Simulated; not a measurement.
## Field-gradient calculation of Ti$_{3}$O

Ti$_{3}$O (P-31c, 16 atoms in the cell), computed with DFT, PBE, plane waves, PAW, no spin polarisation.

The structure derives from a Materials Project entry. Figures and captions count atoms from 1; the log counts them from 0 in places.

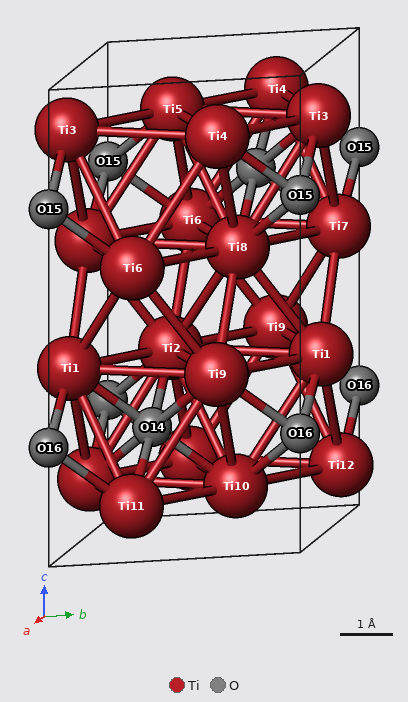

*The structure (ball-and-stick view of the cell of the calculation, seen slightly off an axis; atoms are numbered from 1 in the order of the input).*

Near neighbours in the crystal (not all of them lie inside the picture): Ti has 2 O at 2.11 to 2.12 Å and 12 Ti at 2.80 to 3.07 Å; O has 6 Ti at 2.11 to 2.12 Å.

### Results in brief

| quantity | value |
| --- | --- |
| outcome | converged |
| space group (tolerance 0.01 Å) | P-31c (163) |
| electrons treated | 168 |
| free energy | −32278.2475 eV |
| Fermi energy | 14.414 eV |
| pressure | 1.49 GPa |
| field gradient V_zz (10²¹ V/m²) | Ti 1.45, Ti 1.45, Ti 1.45, Ti 1.45, Ti 1.45, Ti 1.45, Ti 1.45, Ti 1.45 (the first 8 of 16 sites) |
| largest force (length of the vector), held atoms and coordinates included | 0.097 eV/Å |
| hardware | 1 thread of AMD EPYC (Zen 5), 64 GiB of memory available, shared host |
| wall time | 1.7 min |
| peak memory | 1.9 GiB |

Settings chosen away from the usual ones: crystal.symmetry = {"detect": false}, scf.mixing.algorithm = "msr1", scf.mixing.beta = 0.9.

### Input file
```yaml
crystal:
  lattice:
    - [5.137338163, 0.0, 0.0]
    - [-2.5686690815, 4.449065357, 0.0]
    - [0.0, 0.0, 9.48289162]
  atoms:
    - { symbol: Ti, position: [0.6720036433, 0.0058607067, 0.38296909] }
    - { symbol: Ti, position: [0.3338570633, 0.3279963567, 0.38296909] }
    - { symbol: Ti, position: [0.6661429367, 0.9941392933, 0.88296909] }
    - { symbol: Ti, position: [0.0058607067, 0.6720036433, 0.88296909] }
    - { symbol: Ti, position: [0.3279963567, 0.3338570633, 0.88296909] }
    - { symbol: Ti, position: [0.0058607067, 0.3338570633, 0.61703091] }
    - { symbol: Ti, position: [0.3279963567, 0.9941392933, 0.61703091] }
    - { symbol: Ti, position: [0.6661429367, 0.6720036433, 0.61703091] }
    - { symbol: Ti, position: [0.9941392933, 0.6661429367, 0.38296909] }
    - { symbol: Ti, position: [0.6720036433, 0.6661429367, 0.11703091] }
    - { symbol: Ti, position: [0.9941392933, 0.3279963567, 0.11703091] }
    - { symbol: Ti, position: [0.3338570633, 0.0058607067, 0.11703091] }
    - { symbol: O, position: [0.3333333333, 0.6666666667, 0.75] }
    - { symbol: O, position: [0.6666666667, 0.3333333333, 0.25] }
    - { symbol: O, position: [0.0, 0.0, 0.75] }
    - { symbol: O, position: [0.0, 0.0, 0.25] }
  symmetry: { detect: false }
kpoints:
  mp_grid: { grid: [8, 8, 4] }
scf:
  occupations: { method: fermi_dirac, width: 0.05 }
  mixing: { algorithm: msr1, beta: 0.9 }
hamiltonian:
  xc: pbe
  pseudopotentials: { kind: paw, frozen_core: stored }
output:
  forces: true
  stress: true
  populations: true
  efg: { quadrupole_moments_barn: { Ti: 0.247, O: -0.02558 } }
```

Launched with:
```bash
dft run input.yaml --threads 1 --pin off --max-ram 3072MiB --backend cpu --events-out ev --progress --plain --runs-dir out
```

### What the program printed
```
Engine: dft, x86_64-unknown-linux-gnu
Pseudopotentials: kind: paw
Pseudopotential: Ti, paw, valence charge 12, recommended cutoff 420 eV (normal), Ti.paw
Pseudopotential: O, paw, valence charge 6, recommended cutoff 420 eV (normal), O.paw
Functional definition: PBE
  parameter kappa = 0.804
  parameter beta = 0.06672455060314922
  exchange = pbe_x(kappa = kappa, mu = beta*pi^2/3)
  correlation = pbe_c(beta = beta)
Crystal: 16 atoms, lattice volume = 216.744 Å³
Basis set: ecut = 420 eV, 4249 PW (Γ), exchange–correlation on 72×72×128 points (8 copies of the dense FFT grid, shifted against one another)
Bands: 101, of which v1, the nominal top of the filled ones, is band 84 counted from 1 (83 counted from 0)
Symmetry: 1 space group operations
k-points: 132 of 256 (time reversal used)
Non-local potential: Ti, projectors of the file, l = 0: 3, l = 1: 2, l = 2: 3, l = 3: 1
Non-local potential: O, projectors of the file, l = 0: 2, l = 1: 2, l = 2: 1
PAW form: soft (Blöchl's): semilocal exchange-correlation on the pseudo side does not see the compensation charge
PAW one-centre angular grid: Ti, 590 points (default); XC on 64 Gauss nodes
PAW one-centre angular grid: O, 110 points (default); XC on 64 Gauss nodes
Initial density: superposition of atomic densities (neutral atoms: chi_scale 0, normalization atom), corrected by the library's trained network
Initial wavefunctions: pseudopotential atomic-orbital guess
Functional: x = pbe(κ = 0.804, μ = 0.2195149727645171), c = pbe(β = 0.06672455060314922)
SCF iter   1: F=—  HF=-32278.263687 eV  |F-HF|=—  |Δ(HF+E_count)|=         —  Δρ=6.97e-3  dr2=9.04e-2  ethr=1.77e-3  ⟨swp⟩=7.3  Hψ=53689  notcnv=0
preconditioner: auto → Kerker (q_TF=auto, 2.615 Å⁻¹)  [metal: Δε(μ)=0.023 eV  Ē_g=6.554 eV  σ=0.050 eV  W_gap=0.12  n_scr=66 (ndim 8)  ℏωp=21.4 eV  f_vac=0.000  D(μ)=8.61/eV (n_scr^D=68)]
SCF iter   2: F=—  HF=-32278.254408 eV  |F-HF|=—  |Δ(HF+E_count)|=   9.28e-3  Δρ=4.38e-3  dr2=2.99e-2  ethr=5.38e-5  ⟨swp⟩=2.2  Hψ=22328  notcnv=0  defer=154
SCF iter   3: F=—  HF=-32278.249499 eV  |F-HF|=—  |Δ(HF+E_count)|=   4.91e-3  Δρ=1.81e-3  dr2=7.94e-3  ethr=1.78e-5  ⟨swp⟩=2.0  Hψ=20010  notcnv=0  defer=154
SCF iter   4: F=—  HF=-32278.248172 eV  |F-HF|=—  |Δ(HF+E_count)|=   1.33e-3  Δρ=7.00e-4  dr2=1.24e-3  ethr=4.73e-6  ⟨swp⟩=2.0  Hψ=16338  notcnv=0  defer=154
SCF iter   5: F=—  HF=-32278.247908 eV  |F-HF|=—  |Δ(HF+E_count)|=   2.64e-4  Δρ=2.89e-4  dr2=3.16e-4  ethr=7.41e-7  ⟨swp⟩=2.0  Hψ=17593  notcnv=0  defer=154
SCF iter   6: F=—  HF=-32278.247877 eV  |F-HF|=—  |Δ(HF+E_count)|=   3.13e-5  Δρ=1.72e-4  dr2=1.11e-4  ethr=1.88e-7  ⟨swp⟩=2.0  Hψ=15884  notcnv=0  defer=154
SCF iter   7: F=—  HF=-32278.247861 eV  |F-HF|=—  |Δ(HF+E_count)|=   1.58e-5  Δρ=6.26e-5  dr2=1.44e-5  ethr=6.59e-8  ⟨swp⟩=2.0  Hψ=14797  notcnv=0  defer=154
SCF iter   8: F=—  HF=-32278.247549 eV  |F-HF|=—  |Δ(HF+E_count)|=   3.12e-4  Δρ=2.86e-5  dr2=2.89e-6  ethr=8.58e-9  ⟨swp⟩=2.0  Hψ=17126  notcnv=0  defer=154
SCF iter   9: F=—  HF=-32278.247549 eV  |F-HF|=—  |Δ(HF+E_count)|=   1.94e-7  Δρ=1.43e-5  dr2=6.79e-7  ethr=1.72e-9  ⟨swp⟩=2.0  Hψ=15645  notcnv=0  defer=154
SCF iter  10: F=-32278.247549 eV  HF=-32278.247549 eV  |F-HF|=2.37e-8  |Δ(HF+E_count)|=   5.02e-8  Δρ=4.40e-6  dr2=4.76e-8  ethr=5.95e-11  ⟨swp⟩=8.8  Hψ=43856  notcnv=0
SCF 1 converged in 10 iterations: F = -32278.247549 eV  dr2 = 4.76e-8
  greatest PAW one-centre occupation: 0.999 electrons in one spin orbital (limit 2), on the Ti atom at site 5 (counted from 0), in its partial waves of l = 0
```

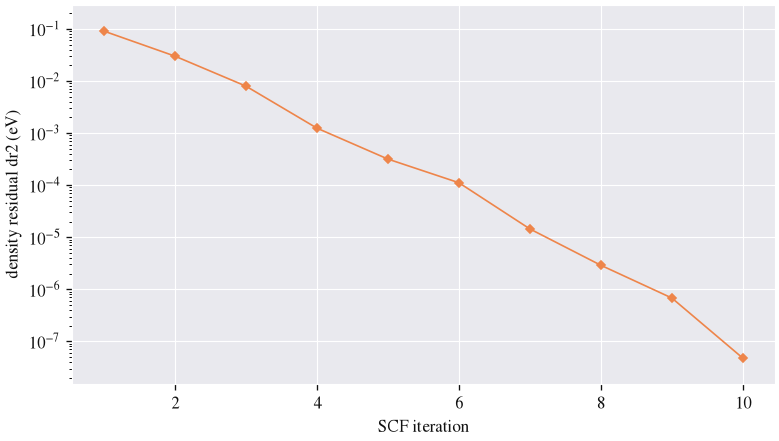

*Convergence of the self-consistent field: density residual dr2 against the SCF iteration.*

The residual falls at every step.

```
SCF converged after 10 iterations
Free energy (F): -32278.247549 eV
Harris-Foulkes:  -32278.247549 eV  (|F-HF|=2.37e-8)
Internal energy: -32278.176890 eV  (E = F + TS)
E sigma→0 (E₀):  -32278.212220 eV
Entropy (-TS):   -0.070659 eV (-4.416 meV/atom)
Fermi energy:    14.413757 eV
--- Per-component energies (eV) ---
  E_band       = -1717.180630
  E_kinetic    = 3983.337356
  E_local      = -10608.867098  (includes V_loc(G=0)·N_el)
  E_nonlocal   = 282.921332
  E_hartree    = 4333.158108
  E_xc         = -1472.415405
  E_vxc        = -1850.841722  (∫ρ·V_xc dr)
  E_paw        = -13201.942263  (= ΣΔE_a)
  E_vpaw       = -2190.066833  (= ΣTr[D̂ρ^β])
  E_aug_tail   = 0.010793  (compensation charges beyond the density's cutoff)
  E_ewald      = -15594.379713
  E_smearing   = -0.070659  (= −TS)
  E_closure    = 0.000000  (closes the sum)
  Σ components = -32278.247549   (vs F -32278.247549, Δ=0.00e0)
--- Forces (eV/Å), atoms counted from 1 ---
  atom   1  Ti    -0.00654739    -0.02419349    -0.09356405
  atom   2  Ti    -0.01772202     0.01776326    -0.09356448
  atom   3  Ti    -0.00655274     0.02423614    -0.09359410
  atom   4  Ti    -0.01767270    -0.01777484    -0.09359257
  atom   5  Ti     0.02423051    -0.00646254    -0.09359578
  atom   6  Ti    -0.02425770    -0.00642883     0.09360673
  atom   7  Ti     0.00654373     0.02419688     0.09361009
  atom   8  Ti     0.01771970    -0.01776848     0.09361241
  atom   9  Ti     0.02426404     0.00643053    -0.09356170
  atom  10  Ti    -0.02423141     0.00645565     0.09355293
  atom  11  Ti     0.01767969     0.01777869     0.09354875
  atom  12  Ti     0.00654595    -0.02423241     0.09354671
  atom  13  O      0.00002276    -0.00000017    -0.00001386
  atom  14  O     -0.00001780     0.00000801     0.00001659
  atom  15  O      0.00000924    -0.00000582    -0.00001387
  atom  16  O     -0.00001763    -0.00000154     0.00001650
  max |Σ_I F_I| component: 1.03e-5 eV/Å
--- Stress (GPa, compression-positive) ---
        1.532160       0.000001      -0.000000
        0.000001       1.532160       0.000000
       -0.000000       0.000000       1.414069
  P = ⅓ Tr σ = 1.4928 GPa (14.928 kbar)
--- PAW observables at the nuclei: V_zz in 10²¹ V/m², potentials from the cell's mean, atoms counted from 1 ---
  atom   1  Ti V_zz =    +1.452896   η = 0.6424   by run symmetry: not_imposed   C_q = +8.6773 MHz
            electrostatic potential = -2532.167366 V   contact ρ = none
  atom   2  Ti V_zz =    +1.452909   η = 0.6423   by run symmetry: not_imposed   C_q = +8.6774 MHz
            electrostatic potential = -2532.167313 V   contact ρ = none
  atom   3  Ti V_zz =    +1.452866   η = 0.6424   by run symmetry: not_imposed   C_q = +8.6771 MHz
            electrostatic potential = -2532.167976 V   contact ρ = none
  atom   4  Ti V_zz =    +1.452859   η = 0.6424   by run symmetry: not_imposed   C_q = +8.6771 MHz
            electrostatic potential = -2532.167947 V   contact ρ = none
  atom   5  Ti V_zz =    +1.452888   η = 0.6424   by run symmetry: not_imposed   C_q = +8.6773 MHz
            electrostatic potential = -2532.167590 V   contact ρ = none
  atom   6  Ti V_zz =    +1.452861   η = 0.6424   by run symmetry: not_imposed   C_q = +8.6771 MHz
            electrostatic potential = -2532.168050 V   contact ρ = none
  atom   7  Ti V_zz =    +1.452877   η = 0.6424   by run symmetry: not_imposed   C_q = +8.6772 MHz
            electrostatic potential = -2532.167650 V   contact ρ = none
  atom   8  Ti V_zz =    +1.452894   η = 0.6424   by run symmetry: not_imposed   C_q = +8.6773 MHz
            electrostatic potential = -2532.167513 V   contact ρ = none
  atom   9  Ti V_zz =    +1.452878   η = 0.6424   by run symmetry: not_imposed   C_q = +8.6772 MHz
            electrostatic potential = -2532.167740 V   contact ρ = none
  atom  10  Ti V_zz =    +1.452908   η = 0.6424   by run symmetry: not_imposed   C_q = +8.6774 MHz
            electrostatic potential = -2532.167253 V   contact ρ = none
  atom  11  Ti V_zz =    +1.452878   η = 0.6424   by run symmetry: not_imposed   C_q = +8.6772 MHz
            electrostatic potential = -2532.167694 V   contact ρ = none
  atom  12  Ti V_zz =    +1.452876   η = 0.6424   by run symmetry: not_imposed   C_q = +8.6772 MHz
            electrostatic potential = -2532.167851 V   contact ρ = none
  atom  13  O  V_zz =    -0.380765   η = 0.0000   by run symmetry: not_imposed   C_q = +0.2355 MHz
            electrostatic potential = -626.183441 V   contact ρ = none
  atom  14  O  V_zz =    -0.380772   η = 0.0000   by run symmetry: not_imposed   C_q = +0.2355 MHz
            electrostatic potential = -626.183272 V   contact ρ = none
  atom  15  O  V_zz =    -0.455436   η = 0.0000   by run symmetry: not_imposed   C_q = +0.2817 MHz
            electrostatic potential = -626.210936 V   contact ρ = none
  atom  16  O  V_zz =    -0.455443   η = 0.0000   by run symmetry: not_imposed   C_q = +0.2817 MHz
            electrostatic potential = -626.210769 V   contact ρ = none
--- Band table (eV; the first three rows and the last of 132) ---
  k-point 0: bands = ["-42.5517", "-42.5108", "-42.4616", "-42.4200", "-42.4124", "-42.4124", "-42.4097", "-42.4097", "-42.4085", "-42.4085", "-42.4059", "-42.4059", "-19.2435", "-19.0464", "-19.0191", "-19.0191", "-19.0085", "-18.9641", "-18.9641", "-18.9309", "-18.9243", "-18.8876", "-18.8679", "-18.8679", "-18.8524", "-18.8281", "-18.8281", "-18.7340", "-18.7340", "-18.7332", "-18.7283", "-18.6842", "-18.6727", "-18.6727", "-18.6467", "-18.5950", "-18.5949", "-18.5737", "-18.5737", "-18.5096", "-18.5095", "-18.4958", "-18.4958", "-18.4606", "-18.4606", "-18.4580", "-18.4424", "-18.4424", "-6.4039", "-6.3631", "-6.0935", "-6.0876", "6.7569", "7.0434", "7.0434", "7.0765", "7.0765", "7.0904", "7.6790", "7.7190", "7.8651", "7.8651", "7.8780", "7.8780", "9.8293", "11.7136", "11.8576", "12.7563", "12.8332", "12.9038", "13.1389", "13.1389", "13.1819", "13.3093", "13.3093", "13.5550", "13.6271", "13.8029", "13.8029", "13.8151", "13.8151", "13.9485", "14.2944", "14.2944", "14.4588", "14.4588", "14.8135", "14.8135", "15.0979", "15.1643", "15.2594", "15.2594", "15.7441", "15.7441", "15.7754", "15.7754", "16.0873", "16.1338", "16.1338", "16.1473", "16.2559"]
  k-point 1: bands = ["-42.5475", "-42.5201", "-42.4522", "-42.4243", "-42.4121", "-42.4121", "-42.4105", "-42.4105", "-42.4077", "-42.4077", "-42.4061", "-42.4061", "-19.2191", "-19.0542", "-19.0387", "-19.0060", "-19.0060", "-18.9955", "-18.9570", "-18.9570", "-18.8953", "-18.8953", "-18.8908", "-18.8644", "-18.8542", "-18.8541", "-18.8415", "-18.7478", "-18.7115", "-18.7016", "-18.7016", "-18.6680", "-18.6467", "-18.6467", "-18.6291", "-18.6081", "-18.6081", "-18.5794", "-18.5794", "-18.5108", "-18.5108", "-18.5014", "-18.5014", "-18.4833", "-18.4575", "-18.4575", "-18.4447", "-18.4447", "-6.3979", "-6.3691", "-6.0927", "-6.0885", "6.7983", "7.0320", "7.0485", "7.0485", "7.0718", "7.0718", "7.6843", "7.7125", "7.8666", "7.8666", "7.8757", "7.8757", "10.0033", "11.0945", "12.4050", "12.7701", "12.8817", "12.9208", "13.1272", "13.1961", "13.1961", "13.3468", "13.3468", "13.4288", "13.6565", "13.6723", "13.6723", "13.7396", "13.7396", "13.8815", "14.3716", "14.3716", "14.4707", "14.4707", "14.8717", "14.8717", "15.1305", "15.1640", "15.1997", "15.1997", "15.7097", "15.7097", "15.9698", "15.9698", "16.2006", "16.2021", "16.2021", "16.2279", "16.2279"]
  k-point 2: bands = ["-42.5358", "-42.5358", "-42.4363", "-42.4363", "-42.4115", "-42.4115", "-42.4114", "-42.4114", "-42.4068", "-42.4068", "-42.4068", "-42.4068", "-19.1503", "-19.1503", "-19.0191", "-19.0191", "-18.9726", "-18.9726", "-18.9726", "-18.9726", "-18.8965", "-18.8965", "-18.8965", "-18.8965", "-18.8839", "-18.8839", "-18.7830", "-18.7830", "-18.6848", "-18.6848", "-18.6494", "-18.6494", "-18.6494", "-18.6494", "-18.6024", "-18.6024", "-18.6024", "-18.6024", "-18.5508", "-18.5508", "-18.5097", "-18.5097", "-18.5097", "-18.5097", "-18.4508", "-18.4508", "-18.4508", "-18.4508", "-6.3835", "-6.3835", "-6.0906", "-6.0906", "6.9073", "6.9073", "7.0605", "7.0605", "7.0605", "7.0605", "7.6980", "7.6980", "7.8708", "7.8708", "7.8708", "7.8708", "10.4644", "10.4644", "12.7300", "12.7300", "12.9879", "12.9879", "13.1364", "13.1364", "13.3321", "13.3321", "13.3321", "13.3321", "13.6007", "13.6007", "13.6007", "13.6007", "13.7486", "13.7486", "14.4541", "14.4541", "14.4541", "14.4541", "15.0242", "15.0242", "15.0242", "15.0242", "15.1620", "15.1620", "15.9801", "15.9801", "15.9801", "15.9801", "16.1333", "16.1333", "16.1333", "16.1333", "16.3957"]
  k-point 131: bands = ["-42.4800", "-42.4800", "-42.4737", "-42.4737", "-42.4337", "-42.4337", "-42.4119", "-42.4119", "-42.4093", "-42.4093", "-42.4005", "-42.4005", "-19.1458", "-19.1458", "-19.0714", "-19.0713", "-19.0169", "-19.0169", "-18.9697", "-18.9697", "-18.8810", "-18.8810", "-18.8174", "-18.8174", "-18.7888", "-18.7888", "-18.7269", "-18.7269", "-18.6914", "-18.6914", "-18.6837", "-18.6837", "-18.6576", "-18.6576", "-18.6097", "-18.6097", "-18.5875", "-18.5875", "-18.5593", "-18.5593", "-18.5320", "-18.5320", "-18.5220", "-18.5220", "-18.4972", "-18.4972", "-18.4795", "-18.4795", "-6.2749", "-6.2749", "-6.1808", "-6.1808", "6.8372", "6.8372", "7.0019", "7.0019", "7.3688", "7.3688", "7.5097", "7.5097", "7.7242", "7.7242", "8.0720", "8.0720", "11.7814", "11.7815", "12.0188", "12.0188", "12.4261", "12.4261", "12.8524", "12.8524", "13.0373", "13.0373", "13.2619", "13.2619", "13.3469", "13.3469", "13.5416", "13.5416", "13.7401", "13.7401", "14.2341", "14.2341", "14.6865", "14.6865", "15.0002", "15.0002", "15.1818", "15.1818", "15.3706", "15.3706", "15.6362", "15.6362", "15.7804", "15.7804", "16.0912", "16.0912", "16.1356", "16.1356", "16.3780"]
--- Löwdin populations: 16 sites ---
  site symbol       q [e]
     0     Ti     11.6392
     1     Ti     11.6392
     2     Ti     11.6392
     3     Ti     11.6392
     4     Ti     11.6392
     5     Ti     11.6392
     6     Ti     11.6392
     7     Ti     11.6392
     8     Ti     11.6392
     9     Ti     11.6391
    10     Ti     11.6392
    11     Ti     11.6392
    12      O      6.6818
    13      O      6.6818
    14      O      6.6835
    15      O      6.6835
  spilling = 0.009520 (of n_electrons = 168.000000)
```

### File populations.tsv
```
# site	symbol	l	j	q
# orbitals = lowdin
# n_electrons = 168.000000
# spilling = 0.009520
0	Ti	0_3S	-	1.922777
0	Ti	0_4S	-	0.783947
0	Ti	1_3P	-	5.989649
0	Ti	2_3D	-	2.942784
1	Ti	0_3S	-	1.922777
1	Ti	0_4S	-	0.783947
1	Ti	1_3P	-	5.989649
1	Ti	2_3D	-	2.942780
2	Ti	0_3S	-	1.922777
2	Ti	0_4S	-	0.783948
2	Ti	1_3P	-	5.989649
2	Ti	2_3D	-	2.942809
3	Ti	0_3S	-	1.922777
3	Ti	0_4S	-	0.783947
3	Ti	1_3P	-	5.989649
3	Ti	2_3D	-	2.942808
4	Ti	0_3S	-	1.922777
4	Ti	0_4S	-	0.783947
4	Ti	1_3P	-	5.989649
4	Ti	2_3D	-	2.942787
5	Ti	0_3S	-	1.922777
5	Ti	0_4S	-	0.783948
5	Ti	1_3P	-	5.989649
5	Ti	2_3D	-	2.942817
6	Ti	0_3S	-	1.922777
6	Ti	0_4S	-	0.783947
6	Ti	1_3P	-	5.989649
6	Ti	2_3D	-	2.942794
7	Ti	0_3S	-	1.922777
7	Ti	0_4S	-	0.783947
7	Ti	1_3P	-	5.989649
7	Ti	2_3D	-	2.942785
8	Ti	0_3S	-	1.922777
8	Ti	0_4S	-	0.783948
8	Ti	1_3P	-	5.989649
8	Ti	2_3D	-	2.942805
9	Ti	0_3S	-	1.922777
9	Ti	0_4S	-	0.783947
9	Ti	1_3P	-	5.989649
9	Ti	2_3D	-	2.942773
10	Ti	0_3S	-	1.922777
10	Ti	0_4S	-	0.783947
10	Ti	1_3P	-	5.989649
10	Ti	2_3D	-	2.942799
11	Ti	0_3S	-	1.922777
11	Ti	0_4S	-	0.783948
11	Ti	1_3P	-	5.989649
11	Ti	2_3D	-	2.942808
12	O	0_2S	-	1.738581
12	O	1_2P	-	4.943198
13	O	0_2S	-	1.738581
13	O	1_2P	-	4.943199
14	O	0_2S	-	1.738650
14	O	1_2P	-	4.944845
15	O	0_2S	-	1.738650
15	O	1_2P	-	4.944846
```

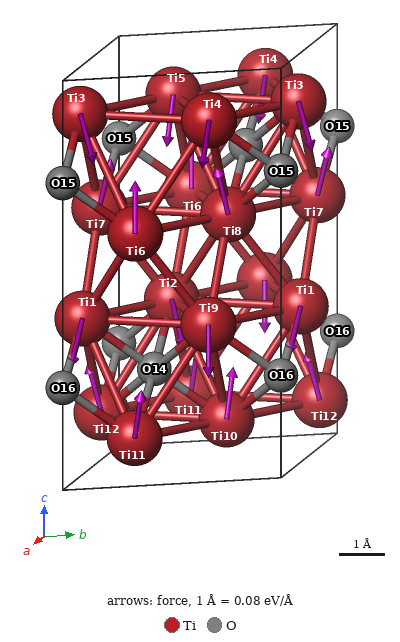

*Forces on the atoms as pink arrows (ball-and-stick view of the cell of the calculation, seen slightly off an axis; atoms are numbered from 1 in the order of the input).*

The largest act on all 12 Ti atoms (0.10 eV/Å). The geometry is not a stationary point of this energy.
